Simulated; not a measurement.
# CuS: the band gap up the ladder of functionals, part 2 of 2

Plane waves, PAW; the cell is fixed at the r2SCAN geometry. The steps go on from the part before.

## Step 3: Single point with r2SCAN

The levels are read at the listed k-points alone.

input.yaml reads:

```yaml
crystal:
  lattice:
    - [1.8788668243, -3.2768233362, 0.0]
    - [1.8788668243, 3.2768233362, 0.0]
    - [0.0, 0.0, 16.3162998657]
  atoms:
    - { symbol: Cu, position: [0.6295763113, 0.3704236887, 0.75] }
    - { symbol: Cu, position: [0.3704236887, 0.6295763113, 0.25] }
    - { symbol: Cu, position: [0.6615508292, 0.3384491708, 0.1073593102] }
    - { symbol: Cu, position: [0.3384491708, 0.6615508292, 0.6073593102] }
    - { symbol: Cu, position: [0.3384491708, 0.6615508292, 0.8926406898] }
    - { symbol: Cu, position: [0.6615508292, 0.3384491708, 0.3926406898] }
    - { symbol: S, position: [0.701886762, 0.298113238, 0.25] }
    - { symbol: S, position: [0.298113238, 0.701886762, 0.75] }
    - { symbol: S, position: [0.9958496479, 0.0041503521, 0.064395376] }
    - { symbol: S, position: [0.0041503521, 0.9958496479, 0.564395376] }
    - { symbol: S, position: [0.0041503521, 0.9958496479, 0.935604624] }
    - { symbol: S, position: [0.9958496479, 0.0041503521, 0.435604624] }
kpoints:
  mp_grid: { grid: [12, 12, 2] }
  band_path:
    path:
      - [0.0, 0.0, 0.0]
      - [-0.5, 0.5, 0.0]
      - [-0.3321913188, 0.6678086812, 0.0]
      - [0.3321913188, 0.3321913188, 0.0]
      - [0.0, 0.0, 0.5]
      - [0.3321913188, 0.3321913188, 0.5]
      - [-0.3321913188, 0.6678086812, 0.5]
      - [-0.5, 0.5, 0.5]
      - [0.0, 0.5, 0.0]
      - [0.0, 0.0, 0.2]
      - [0.2325339232, 0.2325339232, 0.0]
    npoints: 1
hamiltonian:
  xc: r2scan
scf:
  occupations: { method: fermi_dirac, width: 0.02 }
  n_extra_bands: 7
output:
  forces: true
  stress: true
  eigenvalues: true
  write_density: true
  write_potential: true
  elf: true
  volumetric_format: npy
```

The log of the run:

```text
scf.n_extra_bands = 7 over 75 filled bands (N_el = 150.0): the run solves 82 bands
Engine: dft, x86_64-unknown-linux-gnu
Pseudopotentials: kind: paw
Pseudopotential: Cu, paw, valence charge 19, recommended cutoff 500 eV (meta_gga), Cu.paw
Pseudopotential: S, paw, valence charge 6, recommended cutoff 500 eV (meta_gga), S.paw
Functional definition: r2SCAN
  parameter k0 = 0.174
  parameter k1 = 0.065
  parameter a1 = 4.9479
  exchange = r2scan_x(k0 = k0, k1 = k1, a1 = a1)
  correlation = r2scan_c
Crystal: 12 atoms, lattice volume = 200.910 Å³
Basis set: ecut = 500 eV, 5059 PW (Γ), exchange–correlation on 120×120×480 points (64 copies of the dense FFT grid, shifted against one another)
Bands: 82, of which v1, the nominal top of the filled ones, is band 75 counted from 1 (74 counted from 0)
Symmetry: 8 space group operations
Space group: Cmcm (ITA 63), of the structure as read, at distance tolerance 5.9e-5 Å
k-points: 86 of 288
Non-local potential: Cu, projectors of the file, l = 0: 3, l = 1: 2, l = 2: 3, l = 3: 1
Non-local potential: S, projectors of the file, l = 0: 2, l = 1: 2, l = 2: 2
PAW form: soft (Blöchl's): semilocal exchange-correlation on the pseudo side does not see the compensation charge
PAW frozen core: Cu, regenerated for the run's functional (the file was generated under x = pbe(κ = 0.804, μ = 0.2195149727645171), c = pbe(β = 0.06672455060314922))
PAW frozen core: S, regenerated for the run's functional (the file was generated under x = pbe(κ = 0.804, μ = 0.2195149727645171), c = pbe(β = 0.06672455060314922))
PAW one-centre angular grid: Cu, 590 points (default); XC on 160 Gauss nodes
PAW one-centre angular grid: S, 302 points (default); XC on 160 Gauss nodes
Initial density: superposition of atomic densities (neutral atoms: chi_scale 0, normalization atom), corrected by the library's trained network
Initial wavefunctions: pseudopotential atomic-orbital guess
Functional: x = r2scan, c = r2scan; τ floored in thin density (d = 2e-4 eV/Å³)
SCF iter   1: F=—  HF=-45225.912120 eV  |F-HF|=—  |Δ(HF+E_count)|=         —  Δρ=3.09e-2  dr2=1.53e0  dr2_τ=4.60e-2  ethr=1.77e-3  ⟨swp⟩=6.0  Hψ=28710  notcnv=0
preconditioner: auto → LDOS  [metal: Δε(μ)=0.005 eV  Ē_g=7.740 eV  σ=0.020 eV  W_gap=0.06  n_scr=66 (ndim 8)  ℏωp=26.5 eV  f_vac=0.040  D(μ)=3.43/eV (n_scr^D=8)  β→1.0]
SCF iter   2: F=—  HF=-45226.006636 eV  |F-HF|=—  |Δ(HF+E_count)|=   9.45e-2  Δρ=2.91e-2  dr2=9.42e-1  dr2_τ=9.97e-3  ethr=1.02e-3  ⟨swp⟩=3.1  Hψ=15014  notcnv=0  defer=170
SCF iter   3: F=—  HF=-45225.745242 eV  |F-HF|=—  |Δ(HF+E_count)|=   2.61e-1  Δρ=3.34e-3  dr2=2.07e-2  dr2_τ=1.42e-3  ethr=6.28e-4  ⟨swp⟩=2.0  Hψ=11682  notcnv=0  defer=166
SCF iter   4: F=—  HF=-45225.743778 eV  |F-HF|=—  |Δ(HF+E_count)|=   1.46e-3  Δρ=1.41e-3  dr2=4.75e-3  dr2_τ=1.24e-4  ethr=1.38e-5  ⟨swp⟩=2.0  Hψ=11371  notcnv=0  defer=166
SCF iter   5: F=—  HF=-45225.743795 eV  |F-HF|=—  |Δ(HF+E_count)|=   1.75e-5  Δρ=6.83e-4  dr2=9.89e-4  dr2_τ=1.92e-5  ethr=3.17e-6  ⟨swp⟩=2.0  Hψ=11419  notcnv=0  defer=166
SCF iter   6: F=—  HF=-45225.744151 eV  |F-HF|=—  |Δ(HF+E_count)|=   3.55e-4  Δρ=1.35e-4  dr2=4.66e-5  dr2_τ=2.38e-6  ethr=6.60e-7  ⟨swp⟩=2.0  Hψ=10330  notcnv=0  defer=166
SCF iter   7: F=—  HF=-45225.743691 eV  |F-HF|=—  |Δ(HF+E_count)|=   4.59e-4  Δρ=4.91e-5  dr2=3.10e-6  dr2_τ=9.92e-8  ethr=3.10e-8  ⟨swp⟩=2.0  Hψ=10889  notcnv=0  defer=166
SCF iter   8: F=—  HF=-45225.743691 eV  |F-HF|=—  |Δ(HF+E_count)|=   2.90e-7  Δρ=1.40e-5  dr2=3.07e-7  dr2_τ=7.49e-9  ethr=2.06e-9  ⟨swp⟩=2.0  Hψ=12225  notcnv=0  defer=166
SCF iter   9: F=-45225.743691 eV  HF=-45225.743691 eV  |F-HF|=3.45e-9  |Δ(HF+E_count)|=   1.21e-8  Δρ=2.21e-6  dr2=5.74e-9  dr2_τ=5.02e-10  ethr=6.67e-11  ⟨swp⟩=15.4  Hψ=83158  notcnv=0
SCF 1 converged in 9 iterations: F = -45225.743691 eV  dr2 = 5.74e-9
NSCF: frozen V_eff on 11 k-points
SCF converged after 9 iterations
Free energy (F): -45225.743691 eV
Harris-Foulkes:  -45225.743691 eV  (|F-HF|=3.45e-9)
Internal energy: -45225.738592 eV  (E = F + TS)
E sigma→0 (E₀):  -45225.741141 eV
Entropy (-TS):   -0.005100 eV (-0.425 meV/atom)
Fermi energy:    9.279953 eV
--- Per-component energies (eV) ---
  E_band       = -3043.785869
  E_kinetic    = 2439.310293
  E_local      = -33589.030254  (includes V_loc(G=0)·N_el)
  E_nonlocal   = 2572.551903
  E_hartree    = 14891.389462
  E_xc         = -1048.075592
  E_vxc        = -1307.078347  (∫ρ·V_xc dr)
  E_paw        = -13749.873860  (= ΣΔE_a)
  E_vpaw       = -3021.513884  (= ΣTr[D̂ρ^β])
  E_aug_tail   = 0.000894  (compensation charges beyond the density's cutoff)
  E_vtau       = 79.201498  (kinetic-family band-sum trace: ∫τ·v_τ [+ j·A + Jᵃ·Aᵃ] dr)
  E_ewald      = -16739.546190
  E_core_change = -2.465248  (= ΣΔE_core)
  E_smearing   = -0.005100  (= −TS)
  E_closure    = 0.000000  (closes the sum)
  Σ components = -45225.743691   (vs F -45225.743691, Δ=0.00e0)
--- Forces (eV/Å), atoms counted from 1 ---
  atom   1  Cu     0.00000000    -0.00175891     0.00000000
  atom   2  Cu     0.00000000     0.00175891     0.00000000
  atom   3  Cu    -0.00000000    -0.00331133    -0.00241953
  atom   4  Cu    -0.00000000     0.00331133    -0.00241953
  atom   5  Cu    -0.00000000     0.00331133     0.00241953
  atom   6  Cu    -0.00000000    -0.00331133     0.00241953
  atom   7  S      0.00000000    -0.00210521     0.00000000
  atom   8  S      0.00000000     0.00210521     0.00000000
  atom   9  S      0.00000000     0.00373677     0.00226261
  atom  10  S      0.00000000    -0.00373677     0.00226261
  atom  11  S      0.00000000    -0.00373677    -0.00226261
  atom  12  S      0.00000000     0.00373677    -0.00226261
  max |Σ_I F_I| component: 4.10e-17 eV/Å
--- Stress (GPa, compression-positive) ---
       -0.003321       0.000000       0.000000
        0.000000      -0.026273       0.000000
        0.000000       0.000000      -0.020599
  P = ⅓ Tr σ = -0.0167 GPa (-0.167 kbar)
--- Band table (eV; the first three rows and the last of 86) ---
  k-point 0: bands = ["-106.7977", "-106.7977", "-106.7501", "-106.7501", "-106.7501", "-106.7501", "-62.7157", "-62.7157", "-62.6920", "-62.6920", "-62.6106", "-62.6106", "-62.6106", "-62.6106", "-62.6059", "-62.6059", "-62.6059", "-62.6059", "-62.5564", "-62.5563", "-62.5563", "-62.5562", "-62.5015", "-62.5015", "-7.3483", "-7.3237", "-5.5370", "-5.4024", "-3.8991", "-3.7146", "1.9815", "2.4801", "3.8505", "4.1395", "4.1556", "4.1609", "4.2016", "4.2544", "4.2793", "4.2934", "4.3076", "4.3378", "5.1740", "5.1940", "5.1958", "5.1990", "6.5850", "6.6136", "6.7351", "6.7522", "6.7662", "6.8143", "6.8158", "6.8185", "6.8439", "6.8650", "6.8807", "6.8930", "6.9102", "6.9908", "6.9928", "7.1178", "7.5266", "8.3905", "8.5077", "8.5373", "8.5643", "8.5646", "9.6528", "9.7407", "9.9222", "10.0161", "10.0408", "10.0549", "10.3090", "10.3153", "10.3588", "11.7150", "11.7361", "11.9152", "12.6161", "13.2864"]
  k-point 1: bands = ["-106.7977", "-106.7977", "-106.7501", "-106.7501", "-106.7501", "-106.7501", "-62.7157", "-62.7157", "-62.6920", "-62.6920", "-62.6106", "-62.6106", "-62.6106", "-62.6106", "-62.6059", "-62.6059", "-62.6059", "-62.6059", "-62.5563", "-62.5563", "-62.5562", "-62.5562", "-62.5015", "-62.5015", "-7.3362", "-7.3362", "-5.4725", "-5.4725", "-3.8045", "-3.8045", "2.2006", "2.2006", "4.1100", "4.1100", "4.1633", "4.1633", "4.1762", "4.1762", "4.2859", "4.2859", "4.2867", "4.2867", "5.1850", "5.1850", "5.1965", "5.1965", "6.5974", "6.5974", "6.7467", "6.7467", "6.7845", "6.7845", "6.8346", "6.8346", "6.8659", "6.8659", "6.8820", "6.8820", "6.9557", "6.9557", "6.9940", "6.9940", "7.9314", "7.9314", "8.5351", "8.5351", "8.5507", "8.5507", "9.7540", "9.7540", "9.8290", "9.8290", "10.2168", "10.2168", "10.2348", "10.2348", "11.0645", "11.0645", "11.7368", "11.7368", "13.0661", "13.0661"]
  k-point 2: bands = ["-106.7977", "-106.7977", "-106.7501", "-106.7501", "-106.7501", "-106.7501", "-62.7157", "-62.7157", "-62.6920", "-62.6920", "-62.6106", "-62.6106", "-62.6106", "-62.6106", "-62.6059", "-62.6059", "-62.6059", "-62.6059", "-62.5564", "-62.5563", "-62.5563", "-62.5562", "-62.5015", "-62.5015", "-7.3152", "-7.2919", "-5.4909", "-5.3620", "-3.8573", "-3.6803", "2.0202", "2.5013", "3.8396", "4.0828", "4.0988", "4.1181", "4.1343", "4.2058", "4.2395", "4.2750", "4.2915", "4.3906", "5.1430", "5.1469", "5.2163", "5.2238", "6.5705", "6.5993", "6.7178", "6.7250", "6.7481", "6.7920", "6.7959", "6.8214", "6.8654", "6.8834", "6.8883", "6.8960", "6.9423", "6.9781", "7.0086", "7.2332", "7.4754", "8.1736", "8.3545", "8.4452", "8.4972", "8.5538", "9.3445", "9.5056", "9.6108", "9.7686", "9.8039", "9.9312", "9.9880", "10.2050", "10.5164", "11.9162", "12.0880", "12.1098", "12.9589", "13.6064"]
  k-point 85: bands = ["-106.7977", "-106.7977", "-106.7501", "-106.7501", "-106.7501", "-106.7501", "-62.7163", "-62.7163", "-62.6921", "-62.6921", "-62.6111", "-62.6111", "-62.6111", "-62.6111", "-62.6060", "-62.6060", "-62.6060", "-62.6060", "-62.5562", "-62.5562", "-62.5562", "-62.5562", "-62.5015", "-62.5015", "-6.8144", "-6.8144", "-4.7218", "-4.7218", "-3.2073", "-3.2073", "2.3503", "2.3503", "2.5779", "2.5779", "3.4423", "3.4423", "3.8596", "3.8596", "4.2659", "4.2659", "4.7943", "4.7943", "4.8723", "4.8723", "5.6426", "5.6426", "6.4490", "6.4490", "6.5361", "6.5361", "6.5982", "6.5982", "6.6040", "6.6040", "6.8119", "6.8119", "6.8500", "6.8500", "6.9095", "6.9095", "6.9539", "6.9539", "6.9673", "6.9673", "7.3024", "7.3024", "7.4618", "7.4618", "7.7858", "7.7858", "8.0686", "8.0686", "8.5826", "8.5826", "8.8295", "8.8295", "11.3078", "11.3078", "12.8632", "12.8632", "13.4265", "13.4265"]
```

Wall time 18 s (1 × NVIDIA H100 80GB HBM3 with 2 threads of AMD EPYC 7R13 (Zen 3), shared host); peak host memory 2.1 GiB.

Band energies at the special points (eV, zero at the top of v, the last band that the electrons fill by count):

```
point    v−1      v      c   c+1
    Γ  -0.25   0.00   0.01  0.05
    Y  -1.74  -1.39  -1.34  0.71
  C_0  -2.07  -1.74  -1.66  1.26
  Σ_0  -2.07  -1.74  -1.66  1.26
    Z  -0.09  -0.07  -0.07  0.76
  A_0  -2.23  -1.60  -1.60  1.40
```

With r2SCAN the last filled band overlaps the next by 1.78 eV, so there is no gap.

Axes a, b and c in the maps are those of this run's conventional cell (a, b, c = 3.758, 6.554, 16.316 Å).

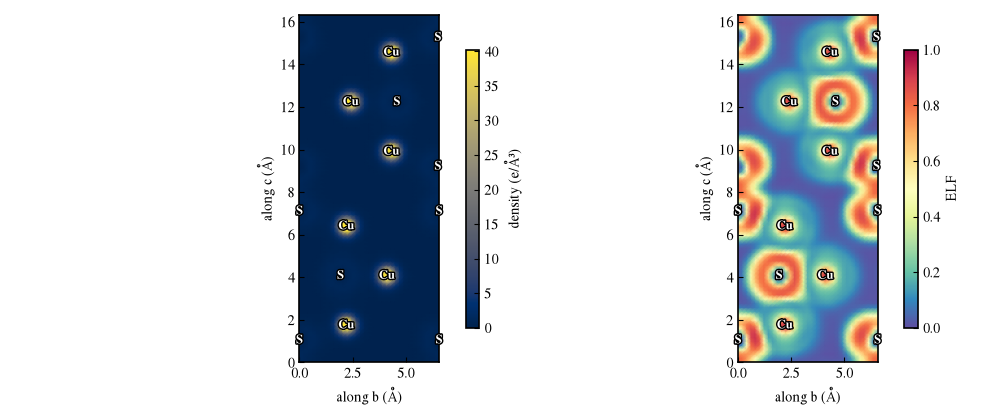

Density (left) and ELF (right) in a lattice plane of the grid's cell (edges 6.55 and 16.32 Å, at 0.000 of the third edge), which holds Cu and S. Only atoms in the plane are labelled; the density scale stops at 40.24 e/Å³. Both are smooth fields of the valence electrons: close to the nuclei they are not physical.

Outside the cores ELF peaks at 0.92 on the S–Cu line, 0.8 Å from S; 0.86 in the shell around S, 0.7 Å from S; 0.82 on the S–S line, 1.1 Å from S.

## Step 4: Results

What follows sums up all 2 parts.

```
 level  gap (eV)     kind  from PBE (eV)
   PBE     -1.71  overlap              0
r2SCAN     -1.78  overlap          -0.07
```

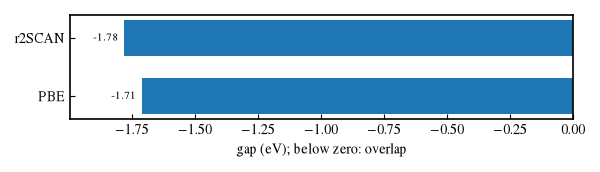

The gap by level: semilocal functionals blue.

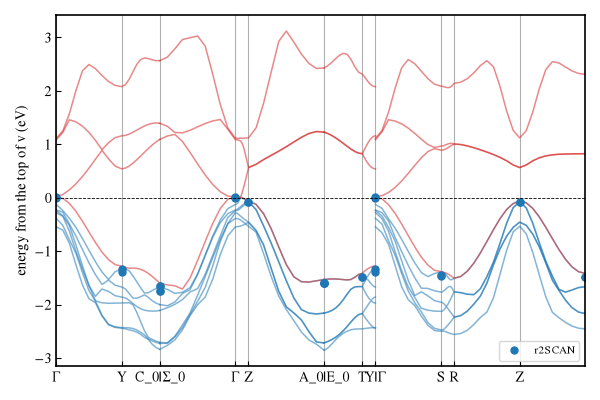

Bands v and c of other levels at the special points, laid over the PBE bands; each set has its own valence top at zero.

No level opens a gap.
